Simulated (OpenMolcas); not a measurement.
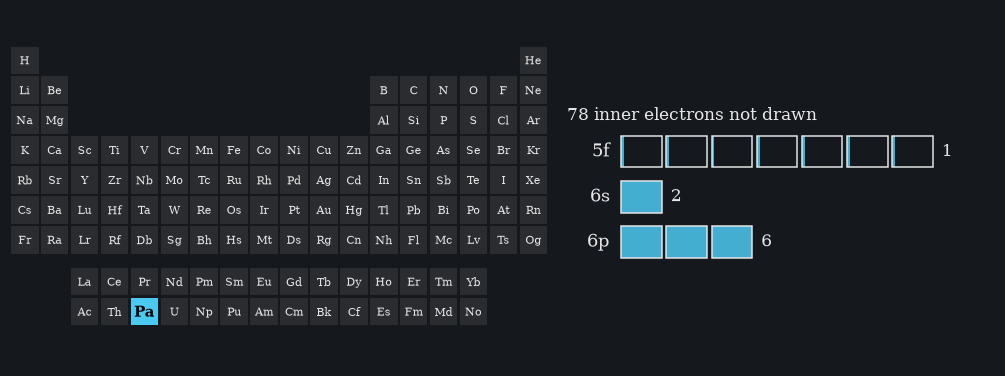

Fig. 1: Left, the place of protactinium in the periodic table; right, the outer shells of the leading configuration of the lowest level: a box for each of the 2l + 1 orbitals, shaded by the share of the shell that is filled, with the electron count at the right.

# Multiconfigurational calculation for Pa⁴⁺

- system: Pa⁴⁺, among 8 point charges of −1.5 e at 2.77 Å, square antiprism (D4d), axial distortion 1.11, whose field is part of the energies.
- method: state-averaged CASSCF, active space 1 electron in the shell 5f, basis ANO-RCC-VTZP, DKH2 scalar Hamiltonian, spin-orbit coupling by RASSI with atomic mean-field integrals (OpenMolcas)

**Input**
```
&GATEWAY
Coord
1

Pa 0.0 0.0 0.0
Basis=ANO-RCC-VTZP
Group=NoSym
NoMove
AngMom=0.0 0.0 0.0
AMFI
XField
8 Angstrom 0
2.292317 0.949509 1.231510 -1.500000
-0.949509 2.292317 1.231510 -1.500000
-2.292317 -0.949509 1.231510 -1.500000
0.949509 -2.292317 1.231510 -1.500000
2.292317 -0.949509 -1.231510 -1.500000
0.949509 2.292317 -1.231510 -1.500000
-2.292317 0.949509 -1.231510 -1.500000
-0.949509 -2.292317 -1.231510 -1.500000
&SEWARD
&RASSCF
FileOrb=start.orb
Symmetry=1
Spin=2
nActEl=1 0 0
Inactive=43
Ras2=7
CIRoot=7 7 1
SDav=7
CIMx=300
Iter=120 100
PrWF=0.3
OrbListing=Nothing
MaxOrb=0
>>> COPY $Project.JobIph JOB001
&RASSI
NrOfJobIphs=1 7
1 2 3 4 5 6 7
IphNames
JOB001
EJob
SpinOrbit
DIPRint=1.0
SOCoupling=1000.0
Subsets=2
Property=9
'ANGMOM' 1 'ANGMOM' 2 'ANGMOM' 3 'MLTPL  1' 1 'MLTPL  1' 2 'MLTPL  1' 3
'AMFI' 1 'AMFI' 2 'AMFI' 3
SOProperty=3
'ANGMOM' 1 'ANGMOM' 2 'ANGMOM' 3
```

The file start.orb holds starting orbitals from an earlier step. A driver script formed the levels outside the program, from RASSI's spin-orbit matrix and the active-space energies, averaged over the components of each term or state.

Hardware: 1 CPU thread, shared host.

Launched with:
```bash
OMP_NUM_THREADS=1 MOLCAS_MEM=2252 MOLCAS_PROJECT=a pymolcas a.inp > a.log  # once for each step of the input, in one work folder
```

**Output (extracts)**
```
--- SEWARD ---
Basis set label: PA.ANO-RCC...9S8P6D4F2G1H.

      Electronic valence basis set:
      ------------------
      Associated Effective Charge  91.000000 au
      Associated Actual Charge     91.000000 au
      Nuclear Model: Point charge

      Shell  nPrim  nBasis  Cartesian Spherical Contaminant
         s      27       9        X
         p      24       8        X
         d      18       6                 X
         f      14       4                 X
         g       6       2                 X
         h       3       1                 X
                  Relativistic Douglas-Kroll-Hess integrals:
                    - DKH order of Hamiltonian: 2
                    - DKH order of Properties : 0
                  Atomic mean-field integrals
--- RASSCF ---
Wave function specifications:
      -----------------------------

      Number of closed shell electrons          86
      Number of electrons in active shells       1
      Max number of holes in RAS1 space          0
      Max nr of electrons in RAS3 space          0
      Number of inactive orbitals               43
      Number of active orbitals                  7
      Number of secondary orbitals              70
      Spin quantum number                      0.5
      State symmetry                             1
Orbital specifications:
      -----------------------

      Symmetry species                           1
                                                 a
      Frozen orbitals                            0
      Inactive orbitals                         43
      Active orbitals                            7
      RAS1 orbitals                              0
      RAS2 orbitals                              7
      RAS3 orbitals                              0
      Secondary orbitals                        70
      Deleted orbitals                           0
      Number of basis functions                120
      Number of CSFs                             7
      Number of root(s) required                 7
      Iter CI   SX   CI       RASSCF       Energy    max ROT     max BLB   max BLB  Level Ln srch  Step   QN
          iter iter root      energy       change     param      element    value   shift minimum  type update
 Nr of preliminary CI iterations:   1
      Total energies have been shifted. Add               -27000.00 au
        1   1   12    0  -184.50503077    0.00E+00   1.31E-01*  42  55 1  2.25E-01*  0.42   0.00    SX    NO
        2   1   12    0  -184.59434103   -8.93E-02*  9.48E-03   37  70 1  5.58E-02*  0.52   0.00    SX    NO
        3   1   11    0  -184.60034982   -6.01E-03*  5.17E-03   42  55 1  2.05E-02*  0.51   0.00    SX    NO
        4   1    9    0  -184.60093065   -5.81E-04*  1.45E-03   42  55 1  5.23E-03*  0.52   0.00    SX    NO
        5   1    9    0  -184.60099402   -6.34E-05* -1.17E-03   42  55 1  2.42E-03*  0.51   1.08    QN   YES
        6   1    7    0  -184.60100309   -9.07E-06* -6.82E-04   43  47 1 -4.67E-04*  0.51   1.17    QN   YES
        7   1    7    0  -184.60100355   -4.63E-07* -4.87E-04   43  47 1 -1.49E-04*  0.51   1.31    QN   YES
        8   1    6    0  -184.60100364   -9.11E-08* -2.63E-04   42  55 1 -7.39E-05   0.51   1.38    QN   YES
        9   1    5    0  -184.60100366   -1.73E-08*  7.53E-05   43  47 1  2.58E-05   0.51   1.21    QN   YES
       10   1    5    0  -184.60100366   -1.97E-09   3.03E-05   43  47 1  1.49E-05   0.51   1.30    QN   YES
      Convergence after 10 iterations
       11   1    5    0  -184.60100366   -3.27E-10   3.03E-05   43  47 1  4.04E-06   0.51   1.30    QN   YES
      Natural orbitals and occupation numbers for root  1
      sym 1:   0.000000  -0.000000  -0.000000   1.000000   0.000000   0.000000  -0.000000
      Natural orbitals and occupation numbers for root  2
      sym 1:  -0.000000   0.000000   1.000000   0.000000   0.000000  -0.000000   0.000000
      Natural orbitals and occupation numbers for root  3
      sym 1:   0.000000   0.000000  -0.000000  -0.000000   1.000000  -0.000000   0.000000
::    RASSCF root number  1 Total energy: -27184.60829401
::    RASSCF root number  2 Total energy: -27184.60653969
::    RASSCF root number  3 Total energy: -27184.60653969
::    RASSCF root number  4 Total energy: -27184.59971741
::    RASSCF root number  5 Total energy: -27184.59971741
::    RASSCF root number  6 Total energy: -27184.59310871
::    RASSCF root number  7 Total energy: -27184.59310871
--- RASSI ---
SPIN-FREE ENERGIES:
  (Shifted by EMIN (a.u.) =     -27184.6082940078)

 SF State       Relative EMIN(au)   Rel lowest level(eV)    D:o, cm**(-1)      L_eff

     1             0.0000000000        0.0000000000              0.0000         3.0
     2             0.0017543159        0.0477373663            385.0278         3.0
     3             0.0017543159        0.0477373663            385.0278         3.0
     4             0.0085766005        0.2333811893           1882.3462         3.0
     5             0.0085766022        0.2333812362           1882.3466         3.0
     6             0.0151852983        0.4132130186           3332.7878         3.0
     7             0.0151852983        0.4132130186           3332.7878         3.0
     Dipole printing threshold changed to   1.00000000E+00

++ Dipole transition strengths (spin-free states):
   -----------------------------------------------
     for osc. strength at least  1.00000000E+00

  ( Max oscillator strength is only    6.5384467555947696E-007 )
--
Eigenvalues of complex Hamiltonian:
   -----------------------------------
  (Shifted by EMIN (a.u.) =     -27184.6082940078)

 SO State       Relative EMIN(au)   Rel lowest level(eV)    D:o, cm**(-1)     J-value

     1            -0.0155688088        0.0000000000              0.0000         2.5
     2            -0.0155688088        0.0000000000              0.0000         2.5
     3            -0.0103095948        0.1431105019           1154.2640         2.1
     4            -0.0103095948        0.1431105019           1154.2640         2.1
     5            -0.0027505637        0.3488022175           2813.2796         1.2
     6            -0.0027505637        0.3488022175           2813.2796         1.2
     7             0.0131723305        0.7820862415           6307.9509         3.5
     8             0.0131723305        0.7820862415           6307.9509         3.5
     9             0.0164680010        0.8717660062           7031.2670         3.2
    10             0.0164680010        0.8717660062           7031.2670         3.2
    11             0.0222362043        1.0287268123           8297.2413         2.6
    12             0.0222362043        1.0287268123           8297.2413         2.6
    13             0.0277848627        1.1797135003           9515.0311         1.4
    14             0.0277848627        1.1797135003           9515.0311         1.4
Weights of the five most important spin-orbit-free states for each spin-orbit state.

 SO State  Total energy (au)           Spin-free states, spin, and weights
 -------------------------------------------------------------------------------------------------------
    1        -0.015569       1 0.5  0.4583    2 0.5  0.2708    3 0.5  0.2708    6 0.5  0.0000    7 0.5  0.0000
    2        -0.015569       1 0.5  0.4583    2 0.5  0.2708    3 0.5  0.2708    6 0.5  0.0000    7 0.5  0.0000
    3        -0.010310       4 0.5  0.3028    5 0.5  0.3028    3 0.5  0.1972    2 0.5  0.1972    6 0.5  0.0000
    4        -0.010310       4 0.5  0.3028    5 0.5  0.3028    3 0.5  0.1972    2 0.5  0.1972    6 0.5  0.0000
    5        -0.002751       7 0.5  0.3932    6 0.5  0.3932    5 0.5  0.1068    4 0.5  0.1068    3 0.5  0.0000
    6        -0.002751       6 0.5  0.3932    7 0.5  0.3932    5 0.5  0.1068    4 0.5  0.1068    3 0.5  0.0000
    7         0.013172       1 0.5  0.5417    2 0.5  0.2292    3 0.5  0.2292    7 0.5  0.0000    6 0.5  0.0000
    8         0.013172       1 0.5  0.5417    2 0.5  0.2292    3 0.5  0.2292    7 0.5  0.0000    6 0.5  0.0000
    9         0.016468       3 0.5  0.3028    2 0.5  0.3028    4 0.5  0.1972    5 0.5  0.1972    7 0.5  0.0000
   10         0.016468       3 0.5  0.3028    2 0.5  0.3028    4 0.5  0.1972    5 0.5  0.1972    7 0.5  0.0000
   11         0.022236       5 0.5  0.3932    4 0.5  0.3932    6 0.5  0.1068    7 0.5  0.1068    2 0.5  0.0000
   12         0.022236       5 0.5  0.3932    4 0.5  0.3932    6 0.5  0.1068    7 0.5  0.1068    2 0.5  0.0000
```

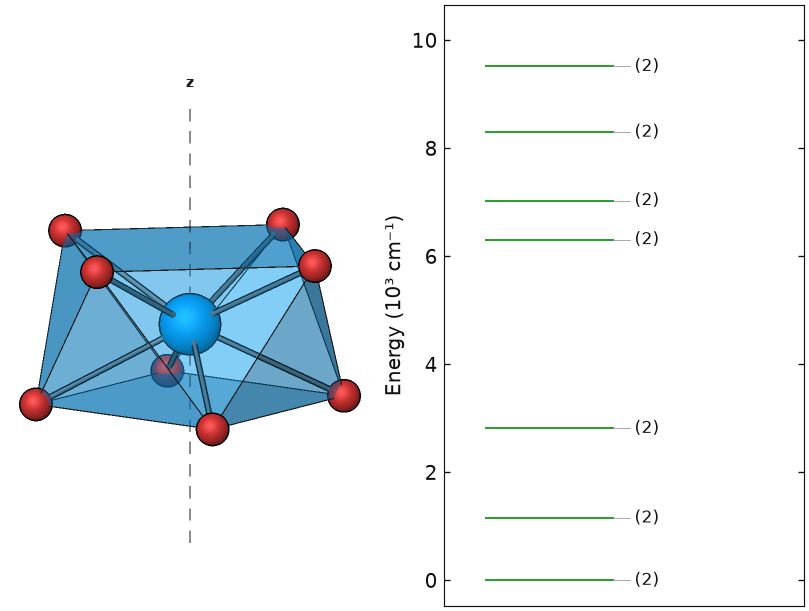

Fig. 2: Pa⁴⁺ (5f) among 8 point charges of −1.5 e at 2.77 Å, arranged as: square antiprism (D4d), axial distortion 1.11, with its levels. Labels give the representation in O, Td, D4 or D3 as the site allows (double group for half-integer spin) where it could be assigned and, in brackets, the degeneracy; spin-free states, where drawn, share the zero of the spin-orbit levels. The ground level is a Kramers doublet, 100 % from states of spin multiplicity 2, effective J = 2.50, with |mJ| = 1/2 the largest share (100 %). Its principal g values are 0.92, 2.53 and 2.53, easy-plane. The next level lies at 1,150 cm⁻¹. The lowest J multiplet spreads over 2,810 cm⁻¹.

**Summary**

- outcome: converged
- energy of the lowest spin-free term: −27184.60829 hartree
- energy of the lowest spin-orbit level: −27184.62386 hartree
- largest spread among components of a term: 0.0 cm⁻¹
- wall time: 9.8 s

**Remarks**

Limits: point charges have no covalency.
